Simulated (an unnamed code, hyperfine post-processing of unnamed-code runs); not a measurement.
# LiVP2O7: paramagnetic NMR shifts, part 2 of 2

Aim: the shifts that the unpaired electrons of V give to the NMR lines of 7Li, 31P and 17O in LiVP2O7 at 340 K.

DFT, PBEsol+U, plane-wave PAW, default files, collinear spin, scalar-relativistic.

So far: The structure; The ferromagnetic state.

**3. Spin flips**

Above the ordering point the moments are not free: their couplings set the Weiss constant, which scales every shift. Reversing one ion measures these couplings, and shows at once how much of each shift that ion sends.

input.yaml reads:

```yaml
crystal:
  lattice:
    - [4.898693, 0.0, 0.0]
    - [0.0, 8.319584, 0.0]
    - [-2.211335, 0.0, 6.691391]
  atoms:
    - { symbol: V, position: [0.709755667, 0.5001282529, 0.2259493367], spin: -1.5 }
    - { symbol: V, position: [0.290244333, 0.0001282529, 0.7740506633], spin: 1.5 }
    - { symbol: P, position: [0.7280449485, 0.2128313811, 0.5873548095] }
    - { symbol: P, position: [0.2719550515, 0.7128313811, 0.4126451905] }
    - { symbol: P, position: [0.8981309951, 0.8214145054, 0.0262162507] }
    - { symbol: P, position: [0.1018690049, 0.3214145054, 0.9737837493] }
    - { symbol: O, position: [0.4718468665, 0.167696572, 0.6543371634] }
    - { symbol: O, position: [0.6452343907, 0.2976415576, 0.3854017607] }
    - { symbol: O, position: [0.2533848524, 0.1588065844, 0.9904914675] }
    - { symbol: O, position: [0.7466151476, 0.6588065844, 0.0095085325] }
    - { symbol: O, position: [0.3547656093, 0.7976415576, 0.6145982393] }
    - { symbol: O, position: [0.5281531335, 0.667696572, 0.3456628366] }
    - { symbol: O, position: [0.1035349664, 0.8274564512, 0.9006044403] }
    - { symbol: O, position: [0.8964650336, 0.3274564512, 0.0993955597] }
    - { symbol: O, position: [0.0874597692, 0.8467663301, 0.25616314] }
    - { symbol: O, position: [0.317445885, 0.4611050161, 0.0156192572] }
    - { symbol: O, position: [0.0785624738, 0.5671101066, 0.4105666767] }
    - { symbol: O, position: [0.9214375262, 0.0671101066, 0.5894333233] }
    - { symbol: O, position: [0.9125402308, 0.3467663301, 0.74383686] }
    - { symbol: O, position: [0.682554115, 0.9611050161, 0.9843807428] }
    - { symbol: Li, position: [0.6724373, 0.1471422426, 0.1612637243] }
    - { symbol: Li, position: [0.3275627, 0.6471422426, 0.8387362757] }
magnetization:
  spin_polarized: true
kpoints:
  mp_grid: { grid: [5, 3, 4] }
scf:
  lower_state_search: "off"
  occupations: { method: fermi_dirac, width: 0.02 }
hamiltonian:
  xc: pbesol
  hubbard: [{ species: V, l: d, u_eff: 3.25 }]
output:
  efg:
    contact_densities: true
    quadrupole_moments_barn: { V: -0.052, O: -0.02558, Li: -0.0401 }
  forces: false
```

On the command line:

```
dft run input.yaml --threads 8 --pin off --max-ram 16384MiB --backend cpu --events-out ev --progress --plain --runs-dir out
```

The program printed:

```text
[a pick of lines, long numbers rounded; other set-up, energy and force rows are left out]
[...]
atom   1  V  V_zz =    -7.739407   η = 0.3041   by run symmetry: allowed   C_q = +9.7312 MHz
[...]
atom   2  V  V_zz =    -7.739408   η = 0.3041   by run symmetry: allowed   C_q = +9.7312 MHz
[...]
atom   3  P  V_zz =    +5.385007   η = 0.2380   by run symmetry: allowed
[...]
atom   4  P  V_zz =    +5.385016   η = 0.2380   by run symmetry: allowed
[...]
atom   5  P  V_zz =    +4.551409   η = 0.2704   by run symmetry: allowed
[...]
atom   6  P  V_zz =    +4.551400   η = 0.2704   by run symmetry: allowed
[...]
atom   7  O  V_zz =    +9.940137   η = 0.0702   by run symmetry: allowed   C_q = -6.1482 MHz
[...]
atom   8  O  V_zz =    +9.974111   η = 0.3563   by run symmetry: allowed   C_q = -6.1692 MHz
[...]
atom   9  O  V_zz =    +9.226447   η = 0.3900   by run symmetry: allowed   C_q = -5.7068 MHz
[...]
atom  12  O  V_zz =    +9.940141   η = 0.0702   by run symmetry: allowed   C_q = -6.1482 MHz
[...]
atom  13  O  V_zz =    +9.621167   η = 0.2023   by run symmetry: allowed   C_q = -5.9509 MHz
[...]
atom  14  O  V_zz =    +9.621166   η = 0.2023   by run symmetry: allowed   C_q = -5.9509 MHz
[...]
atom  15  O  V_zz =   +12.777397   η = 0.5461   by run symmetry: allowed   C_q = -7.9031 MHz
[...]
atom  16  O  V_zz =    +9.215807   η = 0.3940   by run symmetry: allowed   C_q = -5.7002 MHz
[...]
atom  17  O  V_zz =    +9.148066   η = 0.3474   by run symmetry: allowed   C_q = -5.6583 MHz
[...]
atom  18  O  V_zz =    +9.148081   η = 0.3474   by run symmetry: allowed   C_q = -5.6583 MHz
[...]
atom  19  O  V_zz =   +12.777393   η = 0.5461   by run symmetry: allowed   C_q = -7.9031 MHz
[...]
atom  20  O  V_zz =    +9.215798   η = 0.3940   by run symmetry: allowed   C_q = -5.7002 MHz
[...]
atom  21  Li V_zz =    +0.163415   η = 0.5976   by run symmetry: allowed   C_q = -0.1584 MHz
[...]
atom  22  Li V_zz =    +0.163415   η = 0.5976   by run symmetry: allowed   C_q = -0.1584 MHz
[...]
Occupation matrices written to <dir>
```

The job ended after 33 s (8 threads of Intel Xeon Platinum 8375C at 2.90GHz (Ice Lake), shared host; peak memory 2.4 GiB).

The parallel state has -17000.4789 eV at zero smearing. Each flip reverses one ion with all its periodic images. It gives an energy and, by half the change of the contact field, the share of that set of ions in each shift at 340 K (ppm; atoms of one site can get unlike shares):

| atom reversed | energy (eV) | change (meV) | Li | P(1) | P(2) | O(1) | O(2) | O(3) | O(4) |
| --- | --- | --- | --- | --- | --- | --- | --- | --- | --- |
| V1 | -17000.4761 | 2.8 | 61 / 93 | 1450 / 3730 | 1970 / 3960 | -2410 / 117 | -1830 / -85 | -585 / -7.1 | -1390 / 67 |

In mean-field theory Θ = ΔE (S + 1) / (6 S k_B): Θ = 11 K. Couplings between an ion and its own images are missing, and in this cell images lie no farther than 1.2 times the shortest distance between magnetic ions, so couplings that may matter are lost and this Θ is not relied on. Θ = 0 is used for the shifts.

**4. Cost against result**

Spin transfer to the ligands hangs on how far the functional delocalises the open shell, so other levels show how much the fields depend on it.

Contact fields (T) with all moments parallel; times on 8 threads of Intel Xeon Platinum 8375C at 2.90GHz (Ice Lake), shared host.

| level | moment (μB) | time | Li | P(1) | P(2) | O(1) | O(2) | O(3) |
| --- | --- | --- | --- | --- | --- | --- | --- | --- |
| PBEsol +U V 3.25 eV | 4.00 | 27 s | 0.0583 | 1.97 | 2.25 | -0.872 | -0.728 | -0.225 |
| PBEsol | 4.00 | 17 s | 0.0664 | 3.01 | 3.20 | -0.602 | -0.383 | 0.0210 |
| PBEsol +U V 4 eV | 4.00 | 26 s | 0.0562 | 1.80 | 2.10 | -0.928 | -0.787 | -0.276 |

**5. Shifts at temperature**

The shift is δ = B · g μB (S + 1) / (3 k_B (T − Θ)) with g = 2; at 340 K and Θ = 0 K one tesla gives 2634 ppm. The anisotropy is a sum over point dipoles on the V ions, scaled alike; on atoms bound to V, spin in their own p shell adds an anisotropy that this leaves out.

| site | nucleus | δ_iso (ppm) | with the calculated Θ | reduced anisotropy (ppm) | asymmetry |
| --- | --- | --- | --- | --- | --- |
| Li | 7Li | 154 | 159 | 386 | 0.58 |
| P(1) | 31P | 5180 | 5350 | -309 | 0.57 |
| P(2) | 31P | 5930 | 6130 | -328 | 0.68 |
| O(1) | 17O | -2300 | -2370 | 1210 | 0.09 |
| O(2) | 17O | -1920 | -1980 | 1040 | 0.08 |
| O(3) | 17O | -592 | -612 | 1120 | 0.16 |
| O(4) | 17O | -1330 | -1370 | 1100 | 0.21 |
| O(5) | 17O | 533 | 550 | -127 | 0.42 |
| O(6) | 17O | -162 | -167 | 1030 | 0.10 |
| O(7) | 17O | -1540 | -1590 | 1270 | 0.13 |

The reduced anisotropy is δ_zz − δ_iso, with zz the principal value farthest from δ_iso. The Weiss constant adds its own doubt: exchange couplings from semilocal functionals with a U can miss even their sign, and a Θ lower by 100 K would lower every shift by 23 %.

7Li MAS at 7.05 T (116.7 MHz), 30 kHz, 340 K; contact and dipolar shift alone, no orbital or quadrupolar part; lines under 1.5 % of the strongest are left out. NMR lines, with heights relative to the strongest:

| position (ppm) | label | intensity |
| --- | --- | --- |
| -360.7 | Li -2 | 2.4 |
| -103.6 | Li -1 | 21 |
| 153.6 | Li centre | 100 |
| 410.7 | Li +1 | 16 |
| 667.8 | Li +2 | 4.6 |

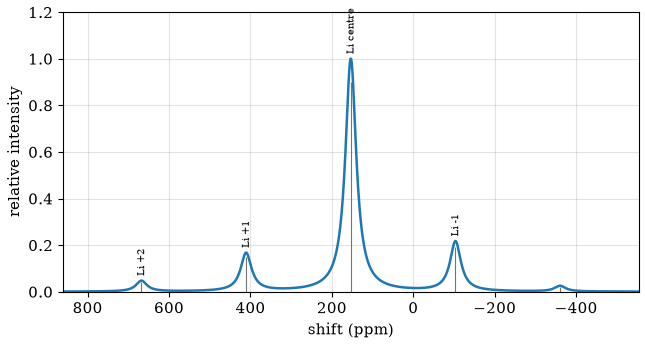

The NMR spectrum, broadened with Lorentzians of width 32 ppm; bars mark the lines.

31P MAS at 7.05 T (121.6 MHz), 30 kHz, 340 K; contact and dipolar shift alone, no orbital or quadrupolar part; lines under 1.5 % of the strongest are left out. NMR lines, with heights relative to the strongest:

| position (ppm) | label | intensity |
| --- | --- | --- |
| 4683.0 | P(1) -2 | 2.8 |
| 4929.7 | P(1) -1 | 11 |
| 5176.3 | P(1) centre | 100 |
| 5423.0 | P(1) +1 | 14 |
| 5440.9 | P(2) -2 | 3.1 |
| 5687.6 | P(2) -1 | 13 |
| 5934.2 | P(2) centre | 96 |
| 6180.9 | P(2) +1 | 16 |
| 6427.6 | P(2) +2 | 1.9 |

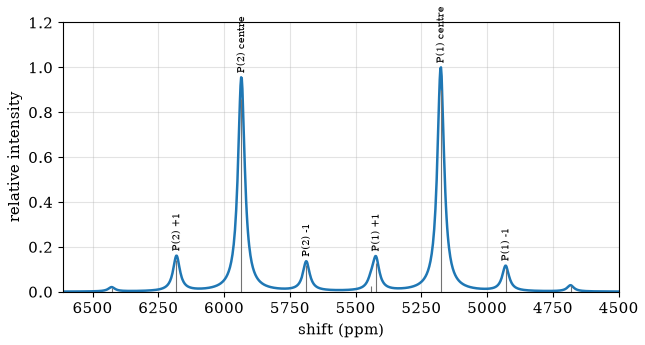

The NMR spectrum, broadened with Lorentzians of width 31 ppm; bars mark the lines.

**6. Summary of results**

```
spin of V                                    : 1.00
Weiss constant, mean field (rough, not used) : 11 K
7Li contact shift at 340 K, Θ = 0 K          : 154 ppm
31P contact shift at 340 K, Θ = 0 K          : 5180, 5930 ppm
17O contact shift at 340 K, Θ = 0 K          : -2300, -1920, -592, -1330, 533, -162, -1540 ppm
```

What this shows: At 340 K the V moments shift 7Li on Li by 154 ppm, 31P on P(1) by 5180 ppm, 31P on P(2) by 5930 ppm, 17O on O(1) by -2300 ppm, 17O on O(2) by -1920 ppm and 17O on O(3) by -592 ppm, scaled with a pure Curie law. No measured Weiss constant is at hand, and the one from single flips is too rough to scale with, so the shifts are given for a pure Curie law; each 30 K of Θ would move them by about 9 %. The calculated Θ of 11 K would multiply them by 1.03. Over the levels shown that keep the moment, the field at Li runs from 0.0562 T (PBEsol +U V 4 eV) to 0.0664 T (PBEsol); among the sites in the table it changes sign at O(3). On O(3) the levels differ even in sign, so neither size nor sign of that shift is settled. 1 further run of this session (trial settings, or flips that did not finish) is not shown. All this holds only well above the ordering temperature and the strongest exchange, neither of which is computed. The orbital (chemical) shift and the pseudocontact shift from g anisotropy are not included. The moment is taken as spin only; V in this state can carry an orbital part, which tends to lower the real effective moment. For anions bound to the magnetic ion the point-dipole anisotropy lacks the spin in their own p orbitals, and their lines are broad and relax fast. On O(4) and O(6) total and valence fields differ by over a quarter of the total (by up to 2.1 times the total); that core part hangs on the functional and on the program's treatment of the cores, and where it exceeds the total neither size nor sign of the shift is settled. The dipole sum is for a spherical crystallite; bulk susceptibility, which broadens real lines, and quadrupolar couplings are left out.

[Logs are printed without paths, hosts, clocks, repeated set-up lines and the standing remarks that a program may print on its own settings, such as how far it seeks lower states.]

[Hosts, paths, dates, database ids (printed as entryN), source tags and the programs' standing remarks are cut or masked in the printed files.]
